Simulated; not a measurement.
**What a change does: single-point calculation on TlI**

System: TlI (P4mm, 2 atoms in the cell).
Method of run 1: DFT LDA+D3(BJ), scalar-relativistic, plane waves, PAW, no spin polarisation.

The structure derives from an entry of the Crystallography Open Database. Text and figures count atoms from 1; the logs count them from 0 in places.

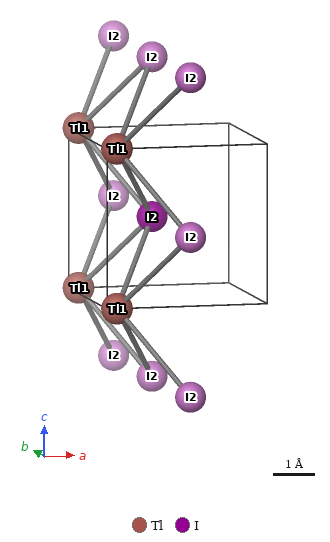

**Figure 1.** The structure (ball-and-stick view of the cell of the calculation, seen slightly off an axis; neighbours outside the cell are drawn fainter; atoms are numbered from 1 in the order of the input).

The input, run 1:
```yaml
crystal:
  lattice:
    - [4.08289398, 0.0, 0.0]
    - [0.0, 3.9899286426, 0.0]
    - [0.0, 0.0, 3.9899286426]
  atoms:
    - { symbol: Tl, position: [0.0616266531, 0.0, 0.0] }
    - { symbol: I, position: [0.4007501047, 0.5, 0.5] }
basis:
  ecutwfc: 420
kpoints:
  mp_grid: { grid: [8, 8, 8] }
hamiltonian:
  xc: lda
  pseudopotentials: { kind: paw }
  dispersion: d3bj
scf:
  occupations: { method: gaussian, width: 0.05 }
output:
  forces: true
  stress: true
  eigenvalues: true
```

Launched with:
```bash
dft run input.yaml --threads 1 --pin off --max-ram 2048MiB --backend cpu --events-out ev --progress --plain --runs-dir out
```

Hardware: 1 thread of Arm Neoverse N1, 98 GiB of memory available, shared host.

Output, shortened to warnings, some set-up lines, iterations and results (run 1):
```
Warning: the engine holds no damping parameters fitted to this dispersion correction and functional, so the run takes those fitted to pbe (hamiltonian.dispersion, under Limitations)
Basis set: ecut = 420 eV, 1293 PW (Γ)
Symmetry: 8 space group operations
k-points: 75 of 512 (time reversal used)
Initial density: superposition of atomic densities (neutral atoms: chi_scale 0, normalization atom), corrected by the library's trained network
[...]
SCF iter   1: F=—  HF=-18504.018617 eV  |F-HF|=—  |Δ(HF+E_count)|=         —  Δρ=4.86e-3  dr2=1.15e-2  ethr=1.77e-3  ⟨swp⟩=6.8  Hψ=7931  notcnv=0
SCF iter   2: F=—  HF=-18504.013875 eV  |F-HF|=—  |Δ(HF+E_count)|=   4.74e-3  Δρ=2.28e-3  dr2=2.32e-3  ethr=3.83e-5  ⟨swp⟩=2.1  Hψ=2831  notcnv=0
SCF iter   3: F=—  HF=-18504.013309 eV  |F-HF|=—  |Δ(HF+E_count)|=   5.67e-4  Δρ=4.74e-4  dr2=1.24e-4  ethr=7.75e-6  ⟨swp⟩=2.5  Hψ=2489  notcnv=0
SCF iter   4: F=—  HF=-18504.013289 eV  |F-HF|=—  |Δ(HF+E_count)|=   1.98e-5  Δρ=1.16e-4  dr2=1.16e-5  ethr=4.12e-7  ⟨swp⟩=2.1  Hψ=2081  notcnv=0
SCF iter   5: F=—  HF=-18504.013289 eV  |F-HF|=—  |Δ(HF+E_count)|=   4.88e-7  Δρ=2.86e-5  dr2=4.07e-7  ethr=3.88e-8  ⟨swp⟩=2.3  Hψ=1971  notcnv=0
SCF iter   6: F=-18504.013289 eV  HF=-18504.013289 eV  |F-HF|=8.04e-9  |Δ(HF+E_count)|=   1.89e-7  Δρ=6.37e-6  dr2=2.89e-8  ethr=3.33e-10  ⟨swp⟩=7.5  Hψ=6850  notcnv=0
SCF 1 converged in 6 iterations: F = -18504.013289 eV  dr2 = 2.89e-8
SCF converged after 6 iterations
Free energy (F): -18504.013289 eV
Harris-Foulkes:  -18504.013289 eV  (|F-HF|=8.04e-9)
Internal energy: -18504.013289 eV  (E = F + TS)
E sigma→0 (E₀):  -18504.013289 eV
Fermi energy:    8.410785 eV
--- Per-component energies (eV) ---
  E_band       = -357.318792
  E_kinetic    = 524.489345
  E_local      = -2772.133272  (includes V_loc(G=0)·N_el)
  E_nonlocal   = 236.095677
  E_hartree    = 1309.617137
  E_xc         = -358.073326
  E_vxc        = -273.902766  (∫ρ·V_xc dr)
  E_paw        = -14525.908073  (= ΣΔE_a)
  E_vpaw       = -691.101857  (= ΣTr[D̂ρ^β])
  E_aug_tail   = 0.000092  (compensation charges beyond the density's cutoff)
  E_ewald      = -2918.040826
  E_disp       = -0.699696  (pairwise vdW)
  E_core_change = 0.639654  (= ΣΔE_core)
  E_smearing   = -0.000000  (= −TS)
  E_closure    = -0.000000  (closes the sum)
  Σ components = -18504.013289   (vs F -18504.013289, Δ=0.00e0)
--- Forces (eV/Å), atoms counted from 1 ---
  atom   1  Tl    -0.76113898    -0.00000000     0.00000000
  atom   2  I      0.76106125     0.00000000     0.00000000
  max |Σ_I F_I| component: 7.77e-5 eV/Å
--- Stress (GPa, compression-positive) ---
        0.762065       0.000000       0.000000
        0.000000       3.075518       0.000000
        0.000000       0.000000       3.075518
  P = ⅓ Tr σ = 2.3044 GPa (23.044 kbar)
```

For run 2 the input was changed thus:
```diff
-basis:
-  ecutwfc: 420
-  xc: lda
+  xc: pbe
```

Predict how the results change.

The total energies belong to different methods, so their difference says nothing on which is more stable or more accurate. The gap on the mesh goes from 0.81 to 0.89 eV. The pressure goes from 2.30 to 6.67 GPa. The largest force goes from 0.761 to 0.986 eV/Å. The functional changes from LDA to PBE. The number of SCF iterations is the same.

Output, shortened to warnings, some set-up lines, iterations and results (run 2):
```
Basis set: ecut = 420 eV, 1293 PW (Γ), exchange–correlation on 60×54×54 points (8 copies of the dense FFT grid, shifted against one another)
Symmetry: 8 space group operations
k-points: 75 of 512 (time reversal used)
Initial density: superposition of atomic densities (neutral atoms: chi_scale 0, normalization atom), corrected by the library's trained network
[...]
SCF iter   1: F=—  HF=-18958.561252 eV  |F-HF|=—  |Δ(HF+E_count)|=         —  Δρ=1.39e-3  dr2=1.96e-3  ethr=1.77e-3  ⟨swp⟩=6.8  Hψ=7841  notcnv=0
SCF iter   2: F=—  HF=-18958.559912 eV  |F-HF|=—  |Δ(HF+E_count)|=   1.34e-3  Δρ=6.96e-4  dr2=3.03e-4  ethr=6.53e-6  ⟨swp⟩=2.3  Hψ=3127  notcnv=0
SCF iter   3: F=—  HF=-18958.560013 eV  |F-HF|=—  |Δ(HF+E_count)|=   1.01e-4  Δρ=2.52e-4  dr2=2.70e-5  ethr=1.01e-6  ⟨swp⟩=2.0  Hψ=2175  notcnv=0
SCF iter   4: F=—  HF=-18958.560058 eV  |F-HF|=—  |Δ(HF+E_count)|=   4.57e-5  Δρ=8.54e-5  dr2=3.63e-6  ethr=9.00e-8  ⟨swp⟩=2.4  Hψ=2334  notcnv=0
SCF iter   5: F=—  HF=-18958.560063 eV  |F-HF|=—  |Δ(HF+E_count)|=   4.65e-6  Δρ=1.68e-5  dr2=1.94e-7  ethr=1.21e-8  ⟨swp⟩=2.0  Hψ=2151  notcnv=0
SCF iter   6: F=-18958.560063 eV  HF=-18958.560063 eV  |F-HF|=3.37e-9  |Δ(HF+E_count)|=   1.37e-7  Δρ=3.01e-6  dr2=6.50e-9  ethr=3.33e-10  ⟨swp⟩=6.4  Hψ=6329  notcnv=0
SCF 1 converged in 6 iterations: F = -18958.560063 eV  dr2 = 6.50e-9
SCF converged after 6 iterations
Free energy (F): -18958.560063 eV
Harris-Foulkes:  -18958.560063 eV  (|F-HF|=3.37e-9)
Internal energy: -18958.560063 eV  (E = F + TS)
E sigma→0 (E₀):  -18958.560063 eV
Fermi energy:    8.831717 eV
--- Per-component energies (eV) ---
  E_band       = -348.187552
  E_kinetic    = 524.241070
  E_local      = -2763.297904  (includes V_loc(G=0)·N_el)
  E_nonlocal   = 226.959620
  E_hartree    = 1311.480992
  E_xc         = -360.990005
  E_vxc        = -273.341483  (∫ρ·V_xc dr)
  E_paw        = -14978.213339  (= ΣΔE_a)
  E_vpaw       = -685.708747  (= ΣTr[D̂ρ^β])
  E_aug_tail   = 0.000024  (compensation charges beyond the density's cutoff)
  E_ewald      = -2918.040826
  E_disp       = -0.699696  (pairwise vdW)
  E_smearing   = -0.000000  (= −TS)
  E_closure    = 0.000000  (closes the sum)
  Σ components = -18958.560063   (vs F -18958.560063, Δ=0.00e0)
--- Forces (eV/Å), atoms counted from 1 ---
  atom   1  Tl    -0.98596394    -0.00000000     0.00000000
  atom   2  I      0.98593851     0.00000000     0.00000000
  max |Σ_I F_I| component: 2.54e-5 eV/Å
--- Stress (GPa, compression-positive) ---
        4.527172       0.000000       0.000000
        0.000000       7.735400       0.000000
        0.000000       0.000000       7.735400
  P = ⅓ Tr σ = 6.6660 GPa (66.660 kbar)
```

The two runs side by side:

| quantity | run 1 | run 2 |
| --- | --- | --- |
| outcome | converged | converged |
| free energy per atom (eV) | −9252.0066 | −9479.2800 |
| gap on the mesh (eV) | 0.81 | 0.89 |
| pressure (GPa) | 2.30 | 6.67 |
| largest force (eV/Å) | 0.761 | 0.986 |
| SCF iterations | 6 | 6 |
| irreducible k-points | 75 | 75 |
| plane waves at Γ | 1293 | 1293 |
| wall time (shared host) | 16 s | 16 s |

For both runs: Spin–orbit coupling is left out, which matters for Tl. For run 1: Warnings: the dispersion correction has no parameters fitted for this combination and takes those fitted for PBE. For run 2: The cell is under a pressure of 6.7 GPa at this level, so it is not at its equilibrium volume.
